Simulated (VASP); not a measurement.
# Band structure of SrHfO₃

SrHfO₃, cubic, space group Pm3̄m (No. 221), a = 4.114 Å. The bands below were taken from an LDA calculation by VASP (a plane-wave cutoff of 440 eV and 6 × 6 × 6 k-points). Dots are the computed points. Zero is the top of the valence band.

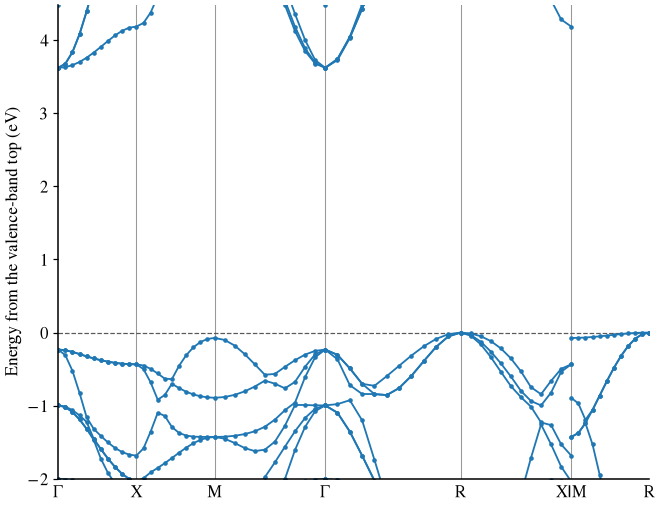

## Read from the plot

1. Where on the path is the highest filled state?
2. Where is the bottom of the conduction band?
3. Is the gap on this path direct, and how large is it?

## Answers

1. At R.
2. At Γ.
3. Indirect, 3.62 eV; the smallest vertical gap is 3.85 eV.

Gaps from LDA tend to fall short of measured ones, often by a third or more. No spin–orbit coupling is included, which for Hf changes the bands noticeably.

The run (VASP, SCF and bands, LDA, SrHfO3, 5 atoms, k-mesh 6×6×6, cutoff 440 eV) took 31 s on 8 MPI ranks of AMD EPYC 7R43 (Zen 3), shared host.
